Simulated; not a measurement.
# The cluster Cu₂O− (doublet): one molecule under many settings

Aim: run the cluster Cu₂O− (doublet) under a spread of inputs, and see what each costs and gives.

The runs use an electronic-structure code, Gaussian basis; the settings change from run to run.

### 1 The geometry

The geometry comes from an earlier relaxation with r2SCAN-D4 in a triple-zeta def2 set; it is a stationary point.

3 atoms, charge -1, spin multiplicity 2.

Atoms are counted from 1 here; the program's logs count them from 0.

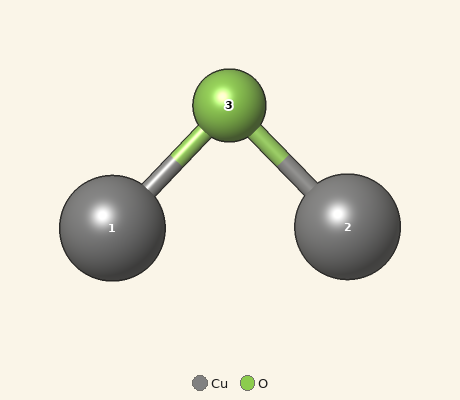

The geometry (copper grey, oxygen green); atoms are numbered from 1 in the order of the file.

### 2 r2SCAN50/6-31G

This run has restricted open-shell orbitals, atoms shaken by 0.03 Å, D4 dispersion.

File in.yaml:

```yaml
crystal:
  periodic: [false, false, false]
  atoms:
    - {symbol: Cu, position_ang: [0.187658, 0.060377, 1.275374]}
    - {symbol: Cu, position_ang: [-0.089026, -0.919349, -0.951569]}
    - {symbol: O, position_ang: [-0.205025, 0.776897, -0.327421]}
basis:
  gaussian: {orbitals: 6-31G}
total_charge: -1
magnetization: {spin_polarized: false, initial_magnetization: 1}
hamiltonian: {xc: {name: r2SCAN50}, dispersion: d4}
scf: {omitted_lower_state_checks: [starts]}
```

On the command line:

```
dft run in.yaml --threads 4 --pin off --events-out ev --progress --plain --max-ram 3916MiB
```

Log:

```text
Functional definition: r2SCAN50
  name "r2SCAN50"
  cite "Bursch, Neugebauer, Ehlert & Grimme, J. Chem. Phys. 156, 134105 (2022) doi:10.1063/5.0086040"
  cite "Furness, Kaplan, Ning, Perdew & Sun, J. Phys. Chem. Lett. 11, 8208 (2020) doi:10.1021/acs.jpclett.0c02405"
  cite "Furness, Kaplan, Ning, Perdew & Sun, J. Phys. Chem. Lett. 11, 9248 (2020) doi:10.1021/acs.jpclett.0c03077"
  parent r2scan
  parameter a = 0.5
  parameter k0 = 0.174
  parameter k1 = 0.065
  parameter a1 = 4.9479
  exchange = (1 - a)*r2scan_x(k0 = k0, k1 = k1, a1 = a1) + a*exact_x
  correlation = r2scan_c
these checks for a lower state are left out or cut short: starts
650 factors; integrals over basis functions are off by at most 5.1e-4 eV
mean field evaluation 1: about -91299.4575 eV, gradient 3.4e1 eV
mean field evaluation 2: about -91299.6904 eV, gradient 3.4e1 eV
mean field evaluation 4: about -91301.9789 eV, gradient 1.0e1 eV
mean field evaluation 8: about -91302.2362 eV, gradient 5.3e-1 eV
mean field evaluation 16: about -91302.3569 eV, gradient 4.1e0 eV
mean field -91302.58457343 eV, -3355.3080959588 hartree, gradient 2.2e-5 eV, S^2 0.750000; 0 other end points of the search recorded, 0 dependent functions left out
reference -91302.58458295 eV, -3355.3080963087 hartree; 34, 33 occupied and 33, 34 virtual orbitals, 650 factors
Total energy: -91302.60461819 eV, -3355.3088325904 hartree
Checks for a lower state left out: starts
```

Run time: 6.5 s. Hardware: 4 threads of Arm Neoverse V2, shared host.

### 3 LC-wPBE/cc-pVDZ

Set apart from the defaults: atoms shaken by 0.15 Å, a point charge of -1.00 e beside it, the search for lower states set to full.

File in.yaml:

```yaml
crystal:
  periodic: [false, false, false]
  atoms:
    - {symbol: Cu, position_ang: [0.078818, -0.028701, 1.366750]}
    - {symbol: Cu, position_ang: [-0.240669, -0.965117, -1.146594]}
    - {symbol: O, position_ang: [-0.226623, 0.762096, -0.620128]}
basis:
  gaussian: {orbitals: cc-pVDZ, point_charges: [{charge: -1.00, position_ang: [3.137, -0.250, -0.909]}]}
total_charge: -1
magnetization: {spin_polarized: true, initial_magnetization: 1}
hamiltonian: {xc: {name: LC-wPBE}}
scf: {lower_state_search: full}
```

The command is unchanged.

Log:

```text
Functional definition: LC-wPBE
  name "LC-wPBE"
  cite "Vydrov & Scuseria, J. Chem. Phys. 125, 234109 (2006) doi:10.1063/1.2409292"
  cite "Heyd & Scuseria, J. Chem. Phys. 120, 7274 (2004) doi:10.1063/1.1668634"
  cite "Ernzerhof & Perdew, J. Chem. Phys. 109, 3313 (1998) doi:10.1063/1.476928"
  cite "Perdew, Burke & Ernzerhof, Phys. Rev. Lett. 77, 3865 (1996) doi:10.1103/PhysRevLett.77.3865"
  parent pbe
  parameter omega = 0.4/bohr
  exchange = pbe_x_sr(omega) + exact_x_lr(omega)
  correlation = pbe_c
1211 factors; their error is unknown
197 factors; integrals over basis functions are off by at most 2.0e-4 eV
mean field evaluation 1: about -91305.5316 eV, gradient 6.2e1 eV
mean field evaluation 2: about -91277.2563 eV, gradient 1.4e2 eV
mean field evaluation 4: about -91313.4144 eV, gradient 1.1e1 eV
mean field evaluation 8: about -91314.1371 eV, gradient 4.7e-1 eV
mean field evaluation 16: about -91314.1456 eV, gradient 1.1e-1 eV
mean field evaluation 32: about -91314.1559 eV, gradient 2.1e-5 eV
mean field evaluation 64: about -91314.1219 eV, gradient 1.5e0 eV
mean field evaluation 96: about -91297.4076 eV, gradient 5.3e1 eV
mean field evaluation 128: about -91312.5745 eV, gradient 7.2e0 eV
mean field evaluation 160: about -91314.1503 eV, gradient 1.0e-1 eV
mean field evaluation 192: about -91312.2497 eV, gradient 1.1e1 eV
mean field -91314.15588888 eV, -3355.7333339585 hartree, gradient 3.3e-6 eV, S^2 1.032381; 12 other end points of the search recorded, 0 dependent functions left out
reference -91314.15588889 eV, -3355.7333339586 hartree; 34, 33 occupied and 66, 67 virtual orbitals, 1211 factors
Total energy: -91314.15588889 eV, -3355.7333339586 hartree
```

Wall time 19 s (4 threads of Arm Neoverse V2, shared host).

⟨S²⟩ 1.032. The spin excess of 0.28 shows a contaminated determinant.

### 4 SVWN5/def2-TZVP

Options: a grid of angular degree 47.

File in.yaml:

```yaml
crystal:
  periodic: [false, false, false]
  atoms:
    - {symbol: Cu, position_ang: [0.211802, 0.113390, 1.288006]}
    - {symbol: Cu, position_ang: [-0.051627, -0.889207, -0.960902]}
    - {symbol: O, position_ang: [-0.160165, 0.775816, -0.327114]}
basis:
  gaussian: {orbitals: def2-TZVP, final_grid: {core_spheres: 20, valence_spheres: 16, degree: 47}}
total_charge: -1
magnetization: {spin_polarized: true, initial_magnetization: 1}
hamiltonian: {xc: {name: SVWN5}}
output: {forces: true}
```

Launched as before.

Log:

```text
Functional definition: SVWN5
  name "SVWN5"
  cite "Dirac, Proc. Camb. Phil. Soc. 26, 376 (1930) doi:10.1017/S0305004100016108"
  cite "Slater, Phys. Rev. 81, 385 (1951) doi:10.1103/PhysRev.81.385"
  cite "Vosko, Wilk & Nusair, Can. J. Phys. 58, 1200 (1980) doi:10.1139/p80-159"
  exchange = slater_x
  correlation = vwn5_c
1057 factors; their error is unknown
mean field evaluation 1: about -91088.3718 eV, gradient 2.0e2 eV
mean field evaluation 2: about -90753.9602 eV, gradient 4.5e2 eV
mean field evaluation 4: about -91022.3754 eV, gradient 1.5e2 eV
mean field evaluation 8: about -91166.6410 eV, gradient 4.4e0 eV
mean field evaluation 16: about -91166.6783 eV, gradient 8.3e-2 eV
mean field evaluation 32: about -91165.2532 eV, gradient 4.8e-3 eV
mean field evaluation 64: about -91165.3915 eV, gradient 1.6e0 eV
mean field evaluation 96: about -91162.0311 eV, gradient 2.9e1 eV
mean field evaluation 128: about -91164.0581 eV, gradient 2.6e0 eV
mean field evaluation 160: about -91166.5640 eV, gradient 5.5e0 eV
mean field -91166.67829885 eV, -3350.3136324889 hartree, gradient 4.2e-5 eV, S^2 0.753967; 11 other end points of the search recorded, 0 dependent functions left out
the calculation of the forces begins
reference -91166.67832918 eV, -3350.3136336032 hartree; 34, 33 occupied and 87, 88 virtual orbitals, 1057 factors
Total energy: -91166.67832918 eV, -3350.3136336032 hartree
Atom 0 at     0.211802     0.113390     1.288006 Å, force    -0.067468     0.006861    -0.378017 eV/Å
Atom 1 at    -0.051627    -0.889207    -0.960902 Å, force     0.006508     0.288410     0.253520 eV/Å
Atom 2 at    -0.160165     0.775816    -0.327114 Å, force     0.060959    -0.295271     0.124496 eV/Å
Dipole moment:     0.091538    -0.443388     0.186947 e Å
```

It took 9.5 s on 4 threads of Arm Neoverse V2, shared host.

Largest force 0.384 eV/Å, ⟨S²⟩ 0.754.

### 5 MP2/6-31G*

This run has charge 0, multiplicity 1, unrestricted orbitals, atoms shaken by 0.15 Å, relativity set to scalar, correlated electrons set to outside_noble_gas.

File in.yaml:

```yaml
crystal:
  periodic: [false, false, false]
  atoms:
    - {symbol: Cu, position_ang: [0.126565, -0.117838, 1.435627]}
    - {symbol: Cu, position_ang: [-0.075546, -0.987069, -0.977853]}
    - {symbol: O, position_ang: [-0.500856, 0.661080, -0.273125]}
basis:
  gaussian: {orbitals: "6-31G*"}
magnetization: {spin_polarized: true, initial_magnetization: 0}
hamiltonian: {xc: {name: HF}, pseudopotentials: {relativity: scalar}}
correlation: {method: mp2, electrons: outside_noble_gas}
scf: {omitted_lower_state_checks: [starts]}
output: {forces: true}
```

The command is unchanged.

Log:

```text
Functional definition: HF
  name "HF"
  cite "Fock, Z. Phys. 61, 126 (1930) doi:10.1007/BF01340294"
  parent pbe
  exchange = exact_x
  correlation = 0
these checks for a lower state are left out or cut short: starts
779 factors; integrals over basis functions are off by at most 1.1e-3 eV
mean field evaluation 1: about -91834.6426 eV, gradient 5.6e1 eV
mean field evaluation 2: about -91834.6695 eV, gradient 5.6e1 eV
mean field evaluation 4: about -91842.3350 eV, gradient 7.0e0 eV
mean field evaluation 8: about -91842.6417 eV, gradient 9.0e-1 eV
mean field evaluation 16: about -91842.6878 eV, gradient 3.1e-6 eV
mean field evaluation 32: about -91844.4990 eV, gradient 2.8e0 eV
mean field evaluation 64: about -91845.9748 eV, gradient 4.1e-1 eV
mean field -91845.98463026 eV, -3375.2776797178 hartree, gradient 6.7e-6 eV, S^2 2.039273; 3 other end points of the search recorded, 0 dependent functions left out
19 core orbitals not correlated: weight in the atoms' cores, before any rotation towards them, 1.000 or more for the frozen orbitals, at most 0.000 for the correlated occupied ones
reference -91845.98463026 eV, -3375.2776797178 hartree; 14, 14 occupied and 54, 54 virtual orbitals, 779 factors
second order -16.65542538 eV of doubles, -0.00000000 eV of singles
the calculation of the forces begins
Total energy: -91862.64005564 eV, -3375.8897553109 hartree
Relativity: scalar
Atom 0 at     0.126565    -0.117838     1.435627 Å, force    -1.640651     2.516777    -3.669935 eV/Å
Atom 1 at    -0.075546    -0.987069    -0.977853 Å, force    -1.070539     3.440460     0.596196 eV/Å
Atom 2 at    -0.500856     0.661080    -0.273125 Å, force     2.711190    -5.957237     3.073739 eV/Å
Dipole moment:     0.374669    -0.841801     0.393919 e Å
Checks for a lower state left out: starts
```

Wall time 8 s (4 threads of Arm Neoverse V2, shared host).

Largest force 7.231 eV/Å, dipole 4.81 D, ⟨S²⟩ 2.039. The spin excess of 2.04 shows a contaminated determinant.

### 6 All runs side by side

```csv
level,charge,multiplicity,geometry,functions,energy (eV),time
r2SCAN50/6-31G,-1,2,shaken,67,-91302.605,6.5 s
LC-wPBE/cc-pVDZ,-1,2,"shaken, point charge",100,-91314.156,19 s
SVWN5/def2-TZVP,-1,2,relaxed,121,-91166.678,9.5 s
MP2/6-31G*,0,1,shaken,87,-91862.640,8 s
```

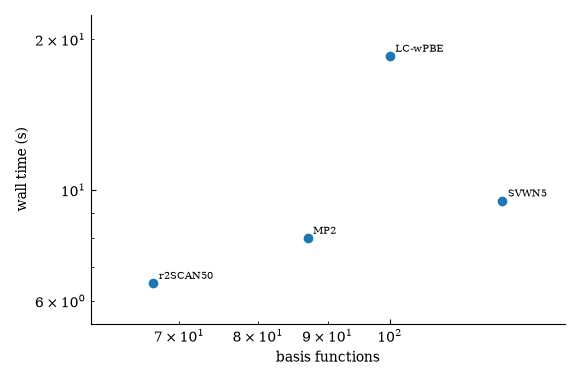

Wall time against the number of basis functions (shared host).

### 7 Results

```
quantity                  value
    runs                      4
quickest  r2SCAN50/6-31G, 6.5 s
 slowest  LC-wPBE/cc-pVDZ, 19 s
```

**Reading.** The runs differ in state or geometry as well as level, so their energies can't be set against each other. Run time spans a factor of 3, from r2SCAN50/6-31G to LC-wPBE/cc-pVDZ. The jobs differ in tasks and options as well as level. At the r2SCAN-D4/def2-TZVPD geometry and in the same state, the sound runs without point charges leave forces up to 0.38 eV/Å (SVWN5/def2-TZVP).
